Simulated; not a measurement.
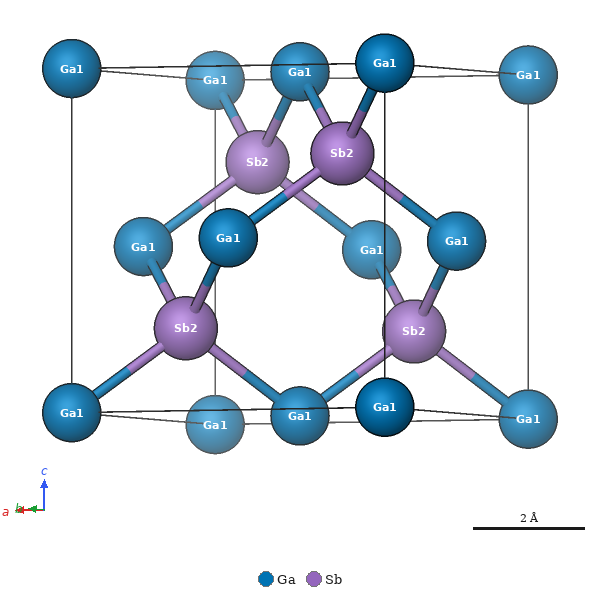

*The structure as given in the input (ball-and-stick view of the cell 4 times as large as that of the calculation, set on its symmetry axes, seen at an oblique angle; atoms are numbered from 1 in the order of the input).*

Near neighbours in the crystal (not all of them lie inside the picture): Ga has 4 Sb at 2.69 Å; Sb has 4 Ga at 2.69 Å.

# Run report: GaSb, geometry relaxation (part 1 of 2)

The run: geometry relaxation of GaSb (F-43m, 2 atoms in the cell). Method and program: DFT PBE, scalar-relativistic, plane waves, PAW, no spin polarisation.

The structure derives from an entry of the Crystallography Open Database. It belongs to a series of runs on one base structure; here: relaxed at 20 GPa. Figures and captions count atoms from 1; the log counts them from 0 in places.

### The input
```yaml
crystal:
  lattice:
    - [0.0, 3.1078060456, 3.1078060456]
    - [3.1078060456, 0.0, 3.1078060456]
    - [3.1078060456, 3.1078060456, 0.0]
  atoms:
    - { symbol: Ga, position: [0.0, 0.0, 0.0] }
    - { symbol: Sb, position: [0.75, 0.75, 0.75] }
basis:
  ecutwfc: 420
kpoints:
  mp_grid: { grid: [12, 12, 12] }
hamiltonian:
  xc: pbe
scf:
  occupations: { method: fermi_dirac, width: 0.15 }
output:
  forces: true
  stress: true
  eigenvalues: true
relax:
  adjacent_minimum: "off"
  f_tol: 0.001
  max_steps: 60
  cell: { stress_tol: 0.02, p_target: 20.0 }
```

Launched with:
```bash
dft run input.yaml --threads 1 --pin off --max-ram 3072MiB --backend cpu --events-out ev --progress --plain --runs-dir out
```

### Log
```
Engine: dft, x86_64-unknown-linux-gnu
Pseudopotentials: kind: paw
Pseudopotential: Ga, paw, valence charge 13, recommended cutoff 420 eV (normal), Ga.paw
Pseudopotential: Sb, paw, valence charge 15, recommended cutoff 420 eV (normal), Sb.paw
Functional definition: PBE
  parameter kappa = 0.804
  parameter beta = 0.06672455060314922
  exchange = pbe_x(kappa = kappa, mu = beta*pi^2/3)
  correlation = pbe_c(beta = beta)
Crystal: 2 atoms, lattice volume = 60.033 Å³
Basis set: ecut = 420 eV, 1211 PW (Γ), exchange–correlation on 60×60×60 points (8 copies of the dense FFT grid, shifted against one another)
Bands: 18, of which v1, the nominal top of the filled ones, is band 14 counted from 1 (13 counted from 0)
Symmetry: 24 space group operations
Space group: F-43m (ITA 216), of the structure as read, at distance tolerance 3.9e-5 Å
k-points: 72 of 1728 (time reversal used)
Non-local potential: Ga, projectors of the file, l = 0: 2, l = 1: 2, l = 2: 3, l = 3: 1
Non-local potential: Sb, projectors of the file, l = 0: 2, l = 1: 2, l = 2: 2, l = 3: 2
PAW form: soft (Blöchl's): semilocal exchange-correlation on the pseudo side does not see the compensation charge
PAW one-centre angular grid: Ga, 590 points (default); XC on 64 Gauss nodes
PAW one-centre angular grid: Sb, 590 points (default); XC on 64 Gauss nodes
Initial density: superposition of atomic densities (neutral atoms: chi_scale 0, normalization atom), corrected by the library's trained network
Initial wavefunctions: pseudopotential atomic-orbital guess
Functional: x = pbe(κ = 0.804, μ = 0.2195149727645171), c = pbe(β = 0.06672455060314922)
SCF iter   1: F=—  HF=-10267.843844 eV  |F-HF|=—  |Δ(HF+E_count)|=         —  Δρ=1.41e-3  dr2=2.28e-3  ethr=1.77e-3  ⟨swp⟩=5.2  Hψ=6348  notcnv=0
preconditioner: auto → Kerker (q_TF=auto, 2.403 Å⁻¹)  [metal: Δε(μ)=0.304 eV  Ē_g=14.385 eV  σ=0.150 eV  W_gap=0.46  n_scr=14 (ndim 8)  ℏωp=20.3 eV  f_vac=0.105  D(μ)=0.08/eV (n_scr^D=0)]
SCF iter   2: F=—  HF=-10267.842496 eV  |F-HF|=—  |Δ(HF+E_count)|=   1.35e-3  Δρ=1.02e-3  dr2=1.26e-3  ethr=8.13e-6  ⟨swp⟩=2.1  Hψ=2367  notcnv=0
SCF iter   3: F=—  HF=-10267.842416 eV  |F-HF|=—  |Δ(HF+E_count)|=   7.95e-5  Δρ=6.18e-4  dr2=4.05e-4  ethr=4.48e-6  ⟨swp⟩=2.1  Hψ=1675  notcnv=0
SCF iter   4: F=—  HF=-10267.842381 eV  |F-HF|=—  |Δ(HF+E_count)|=   3.55e-5  Δρ=3.75e-4  dr2=7.16e-5  ethr=1.45e-6  ⟨swp⟩=2.0  Hψ=1947  notcnv=0
SCF iter   5: F=—  HF=-10267.842390 eV  |F-HF|=—  |Δ(HF+E_count)|=   9.31e-6  Δρ=1.36e-4  dr2=2.02e-5  ethr=2.56e-7  ⟨swp⟩=2.0  Hψ=2304  notcnv=0
SCF iter   6: F=—  HF=-10267.842413 eV  |F-HF|=—  |Δ(HF+E_count)|=   2.29e-5  Δρ=5.77e-5  dr2=2.12e-6  ethr=7.20e-8  ⟨swp⟩=2.0  Hψ=1976  notcnv=0
SCF iter   7: F=—  HF=-10267.842416 eV  |F-HF|=—  |Δ(HF+E_count)|=   3.08e-6  Δρ=2.70e-5  dr2=2.37e-7  ethr=7.56e-9  ⟨swp⟩=2.0  Hψ=1981  notcnv=0
SCF iter   8: F=-10267.842417 eV  HF=-10267.842417 eV  |F-HF|=8.05e-9  |Δ(HF+E_count)|=   2.89e-7  Δρ=5.01e-6  dr2=1.73e-8  ethr=3.57e-10  ⟨swp⟩=6.1  Hψ=6133  notcnv=0
SCF 1 converged in 8 iterations: F = -10267.842417 eV  dr2 = 1.73e-8
  greatest PAW one-centre occupation: 0.995 electrons in one spin orbital (limit 2), on the Sb atom at site 1 (counted from 0), in its partial waves of l = 2
relax step   1: F+E_penalty+E_count = -10267.84241651 eV  Δ(F+E_penalty+E_count) = +0.000e0 eV  max|allowed force component| = 1.665e-16 eV/Å  Δτ_max = 0.0000 Å  P = -0.000 GPa  Ω = 60.033 Å³  (8 SCF iters, dr2 threshold 1.00e-7 eV, accepted)
Crystal: 2 atoms, lattice volume = 51.674 Å³
Basis set: ecut = 420 eV, 965 PW (Γ), exchange–correlation on 60×60×60 points (8 copies of the dense FFT grid, shifted against one another)
Initial density: handed on by an earlier stage of this run
Initial wavefunctions: those handed on with the density
iter 1 solved again at ethr=5.34e-5 eV; its pass at ethr=3.10e-3 eV (dr2=1.49e-2 eV) is discarded
SCF iter   1: F=—  HF=-10267.629319 eV  |F-HF|=—  |Δ(HF+E_count)|=         —  Δρ=5.01e-3  dr2=1.51e-2  ethr=5.34e-5  ⟨swp⟩=1.3  Hψ=7901  notcnv=0
preconditioner: auto → none  [insulator: Δε(μ)=0.626 eV  Ē_g=15.053 eV  σ=0.150 eV  W_gap=0.78  n_scr=14 (ndim 8)  ℏωp=21.9 eV  f_vac=0.031  D(μ)=0.04/eV (n_scr^D=0)  ε∞_Penn≈3.1]
SCF iter   2: F=—  HF=-10267.628790 eV  |F-HF|=—  |Δ(HF+E_count)|=   5.29e-4  Δρ=2.37e-3  dr2=2.81e-3  ethr=5.34e-5  ⟨swp⟩=1.0  Hψ=1296  notcnv=0
SCF iter   3: F=—  HF=-10267.629504 eV  |F-HF|=—  |Δ(HF+E_count)|=   7.13e-4  Δρ=5.64e-4  dr2=1.68e-4  ethr=1.00e-5  ⟨swp⟩=2.8  Hψ=2015  notcnv=0
SCF iter   4: F=—  HF=-10267.629436 eV  |F-HF|=—  |Δ(HF+E_count)|=   6.79e-5  Δρ=1.98e-4  dr2=1.50e-5  ethr=6.00e-7  ⟨swp⟩=2.0  Hψ=1946  notcnv=0
SCF iter   5: F=—  HF=-10267.629442 eV  |F-HF|=—  |Δ(HF+E_count)|=   6.33e-6  Δρ=5.22e-5  dr2=9.75e-7  ethr=5.35e-8  ⟨swp⟩=2.0  Hψ=1979  notcnv=0
SCF iter   6: F=-10267.629443 eV  HF=-10267.629443 eV  |F-HF|=4.22e-8  |Δ(HF+E_count)|=   1.12e-6  Δρ=8.24e-6  dr2=3.55e-8  ethr=7.14e-10  ⟨swp⟩=7.0  Hψ=6480  notcnv=0
SCF 2 converged in 6 iterations: F = -10267.629443 eV  dr2 = 3.55e-8
relax step   2: F+E_penalty+E_count = -10267.62944318 eV  Δ(F+E_penalty+E_count) = +2.130e-1 eV  max|allowed force component| = 1.203e-16 eV/Å  Δτ_max = 0.0000 Å  P = +9.523 GPa  Ω = 51.674 Å³  energy of the carried Pulay correction = +1.842e-3 eV  (6 SCF iters, dr2 threshold 2.00e-7 eV, accepted)
Crystal: 2 atoms, lattice volume = 44.840 Å³
Basis set: ecut = 420 eV, 893 PW (Γ), exchange–correlation on 60×60×60 points (8 copies of the dense FFT grid, shifted against one another)
iter 1 solved again at ethr=5.36e-5 eV; its pass at ethr=3.10e-3 eV (dr2=1.50e-2 eV) is discarded
SCF iter   1: F=—  HF=-10266.914841 eV  |F-HF|=—  |Δ(HF+E_count)|=         —  Δρ=5.91e-3  dr2=1.53e-2  ethr=5.36e-5  ⟨swp⟩=1.4  Hψ=7870  notcnv=0
preconditioner: auto → none  [insulator: Δε(μ)=0.419 eV  Ē_g=22.165 eV  σ=0.150 eV  W_gap=0.59  n_scr=14 (ndim 8)  ℏωp=29.3 eV  f_vac=0.010  D(μ)=0.05/eV (n_scr^D=0)  ε∞_Penn≈2.8]
SCF iter   2: F=—  HF=-10266.914351 eV  |F-HF|=—  |Δ(HF+E_count)|=   4.90e-4  Δρ=2.69e-3  dr2=2.83e-3  ethr=5.36e-5  ⟨swp⟩=1.0  Hψ=1296  notcnv=0
SCF iter   3: F=—  HF=-10266.915040 eV  |F-HF|=—  |Δ(HF+E_count)|=   6.89e-4  Δρ=4.62e-4  dr2=7.98e-5  ethr=1.01e-5  ⟨swp⟩=2.0  Hψ=1585  notcnv=0
SCF iter   4: F=—  HF=-10266.915031 eV  |F-HF|=—  |Δ(HF+E_count)|=   9.28e-6  Δρ=1.85e-4  dr2=1.19e-5  ethr=2.85e-7  ⟨swp⟩=2.4  Hψ=2287  notcnv=0
SCF iter   5: F=—  HF=-10266.915033 eV  |F-HF|=—  |Δ(HF+E_count)|=   2.40e-6  Δρ=5.89e-5  dr2=1.08e-6  ethr=4.25e-8  ⟨swp⟩=2.0  Hψ=1973  notcnv=0
SCF iter   6: F=-10266.915034 eV  HF=-10266.915034 eV  |F-HF|=6.18e-9  |Δ(HF+E_count)|=   9.88e-7  Δρ=1.01e-5  dr2=3.91e-8  ethr=7.14e-10  ⟨swp⟩=6.5  Hψ=6352  notcnv=0
SCF 3 converged in 6 iterations: F = -10266.915034 eV  dr2 = 3.91e-8
  greatest PAW one-centre occupation: 0.996 electrons in one spin orbital (limit 2), on the Sb atom at site 1 (counted from 0), in its partial waves of l = 2
relax step   3: F+E_penalty+E_count = -10266.91503412 eV  Δ(F+E_penalty+E_count) = +7.144e-1 eV  max|allowed force component| = 4.626e-17 eV/Å  Δτ_max = 0.0000 Å  P = +25.914 GPa  Ω = 44.840 Å³  energy of the carried Pulay correction = +3.568e-3 eV  (6 SCF iters, dr2 threshold 2.00e-7 eV, accepted)
Crystal: 2 atoms, lattice volume = 47.086 Å³
Basis set: ecut = 420 eV, 941 PW (Γ), exchange–correlation on 60×60×60 points (8 copies of the dense FFT grid, shifted against one another)
iter 1 solved again at ethr=7.43e-6 eV; its pass at ethr=3.10e-3 eV (dr2=2.08e-3 eV) is discarded
SCF iter   1: F=—  HF=-10267.229049 eV  |F-HF|=—  |Δ(HF+E_count)|=         —  Δρ=2.21e-3  dr2=2.12e-3  ethr=7.43e-6  ⟨swp⟩=2.0  Hψ=8349  notcnv=0
preconditioner: auto → none  [insulator: Δε(μ)=0.536 eV  Ē_g=21.931 eV  σ=0.150 eV  W_gap=0.71  n_scr=14 (ndim 8)  ℏωp=28.6 eV  f_vac=0.044  D(μ)=0.04/eV (n_scr^D=0)  ε∞_Penn≈2.7]
SCF iter   2: F=—  HF=-10267.229138 eV  |F-HF|=—  |Δ(HF+E_count)|=   8.91e-5  Δρ=9.96e-4  dr2=4.23e-4  ethr=7.43e-6  ⟨swp⟩=1.0  Hψ=1296  notcnv=0
SCF iter   3: F=—  HF=-10267.229279 eV  |F-HF|=—  |Δ(HF+E_count)|=   1.41e-4  Δρ=1.40e-4  dr2=6.05e-6  ethr=1.51e-6  ⟨swp⟩=2.0  Hψ=1590  notcnv=0
SCF iter   4: F=—  HF=-10267.229285 eV  |F-HF|=—  |Δ(HF+E_count)|=   5.20e-6  Δρ=5.53e-5  dr2=1.22e-6  ethr=2.16e-8  ⟨swp⟩=2.0  Hψ=2341  notcnv=0
SCF iter   5: F=-10267.229285 eV  HF=-10267.229285 eV  |F-HF|=7.22e-8  |Δ(HF+E_count)|=   4.59e-7  Δρ=2.42e-5  dr2=1.70e-7  ethr=7.14e-10  ⟨swp⟩=3.6  Hψ=6244  notcnv=0
SCF 4 converged in 5 iterations: F = -10267.229285 eV  dr2 = 1.70e-7
relax step   4: F+E_penalty+E_count = -10267.22928498 eV  Δ(F+E_penalty+E_count) = -3.143e-1 eV  max|allowed force component| = 3.701e-17 eV/Å  Δτ_max = 0.0000 Å  P = +19.243 GPa  Ω = 47.086 Å³  energy of the carried Pulay correction = +2.977e-3 eV  (5 SCF iters, dr2 threshold 2.00e-7 eV, accepted)
Crystal: 2 atoms, lattice volume = 46.807 Å³
iter 1 solved again at ethr=1.00e-7 eV; its pass at ethr=3.10e-3 eV (dr2=2.80e-5 eV) is discarded
SCF iter   1: F=—  HF=-10267.195121 eV  |F-HF|=—  |Δ(HF+E_count)|=         —  Δρ=2.66e-4  dr2=2.97e-5  ethr=1.00e-7  ⟨swp⟩=3.1  Hψ=7978  notcnv=0
preconditioner: auto → none  [insulator: Δε(μ)=0.518 eV  Ē_g=21.952 eV  σ=0.150 eV  W_gap=0.69  n_scr=14 (ndim 8)  ℏωp=28.7 eV  f_vac=0.034  D(μ)=0.05/eV (n_scr^D=0)  ε∞_Penn≈2.7]
SCF iter   2: F=—  HF=-10267.195121 eV  |F-HF|=—  |Δ(HF+E_count)|=   1.78e-8  Δρ=1.12e-4  dr2=5.27e-6  ethr=1.00e-7  ⟨swp⟩=1.0  Hψ=1296  notcnv=0
SCF iter   3: F=-10267.195122 eV  HF=-10267.195122 eV  |F-HF|=7.30e-9  |Δ(HF+E_count)|=   1.22e-6  Δρ=1.47e-5  dr2=8.01e-8  ethr=7.14e-10  ⟨swp⟩=4.8  Hψ=6482  notcnv=0
SCF 5 converged in 3 iterations: F = -10267.195122 eV  dr2 = 8.01e-8
relax step   5: F+E_penalty+E_count = -10267.19512192 eV  Δ(F+E_penalty+E_count) = +3.416e-2 eV  max|allowed force component| = 4.626e-17 eV/Å  Δτ_max = 0.0000 Å  P = +19.994 GPa  Ω = 46.807 Å³  energy of the carried Pulay correction = +3.049e-3 eV  (3 SCF iters, dr2 threshold 2.00e-7 eV, accepted)
Initial wavefunctions: pseudopotential atomic-orbital guess (no wavefunctions were taken with the density)
iter 1 solved again at ethr=5.16e-7 eV; its pass at ethr=3.10e-3 eV (dr2=1.45e-4 eV) is discarded
SCF iter   1: F=—  HF=-10267.192363 eV  |F-HF|=—  |Δ(HF+E_count)|=         —  Δρ=2.64e-4  dr2=8.60e-6  ethr=5.16e-7  ⟨swp⟩=3.0  Hψ=9477  notcnv=0
preconditioner: auto → none  [insulator: Δε(μ)=0.519 eV  Ē_g=21.953 eV  σ=0.150 eV  W_gap=0.69  n_scr=14 (ndim 8)  ℏωp=28.7 eV  f_vac=0.035  D(μ)=0.05/eV (n_scr^D=0)  ε∞_Penn≈2.7]
SCF iter   2: F=—  HF=-10267.192367 eV  |F-HF|=—  |Δ(HF+E_count)|=   3.70e-6  Δρ=1.92e-4  dr2=6.39e-6  ethr=3.07e-8  ⟨swp⟩=2.0  Hψ=1689  notcnv=0
SCF iter   3: F=—  HF=-10267.192370 eV  |F-HF|=—  |Δ(HF+E_count)|=   3.56e-6  Δρ=4.55e-5  dr2=9.74e-7  ethr=2.28e-8  ⟨swp⟩=2.0  Hψ=1944  notcnv=0
SCF iter   4: F=—  HF=-10267.192367 eV  |F-HF|=—  |Δ(HF+E_count)|=   2.99e-6  Δρ=7.98e-6  dr2=1.14e-8  ethr=3.48e-9  ⟨swp⟩=2.0  Hψ=1946  notcnv=0
SCF iter   5: F=—  HF=-10267.192368 eV  |F-HF|=—  |Δ(HF+E_count)|=   8.48e-9  Δρ=2.10e-6  dr2=6.85e-10  ethr=4.07e-11  ⟨swp⟩=2.0  Hψ=2316  notcnv=0
SCF iter   6: F=—  HF=-10267.192368 eV  |F-HF|=—  |Δ(HF+E_count)|=  7.75e-10  Δρ=3.87e-7  dr2=3.18e-11  ethr=2.45e-12  ⟨swp⟩=2.4  Hψ=2263  notcnv=0
SCF iter   7: F=-10267.192368 eV  HF=-10267.192368 eV  |F-HF|=7.28e-12  |Δ(HF+E_count)|=  2.91e-11  Δρ=4.14e-8  dr2=3.73e-13  ethr=1.00e-12  ⟨swp⟩=5.9  Hψ=5506  notcnv=0
SCF 6 converged in 7 iterations: F = -10267.192368 eV  dr2 = 3.73e-13
relax step   6: F+E_penalty+E_count = -10267.19236750 eV  Δ(F+E_penalty+E_count) = +2.754e-3 eV  max|allowed force component| = 6.476e-17 eV/Å  Δτ_max = 0.0000 Å  P = +19.969 GPa  Ω = 46.807 Å³  stress off target by 3.14e-2 GPa  SCF on the basis re-selected at this cell (its energy is not comparable with the rows above)  (7 SCF iters)
basis re-selected at this cell: Δ(F+E_penalty+E_count) = +2.754e-3 eV, ΔP = -0.026 GPa vs the last step (what re-selecting the basis moved, of the pressure what is left beyond the Pulay correction that the steps carried, after the strain that the cell walked since its last selection, with what the two solves' SCF thresholds leave and, on support functions, any second-order correction that the steps lacked; it is no measure of the basis error at this ecutwfc). This SCF's stress stands 3.14e-2 GPa from its target on what of the cell is left free (relax.cell.stress_tol is 2.00e-2 GPa) and its largest allowed force component is 6.48e-17 eV/Å (relax.f_tol is 1.00e-3 eV/Å): not within both, so this SCF does not close the relaxation
Crystal: 2 atoms, lattice volume = 46.795 Å³
iter 1 solved again at ethr=1.78e-10 eV; its pass at ethr=3.10e-3 eV (dr2=4.98e-8 eV) is discarded
```

The PBE cell relaxation behind this (2 atoms in its input) took 71 s of wall time on one thread of Intel Xeon Platinum 8375C (Ice Lake), with a peak memory of 0.47 GiB. The host was shared with other jobs. The program was a development build.
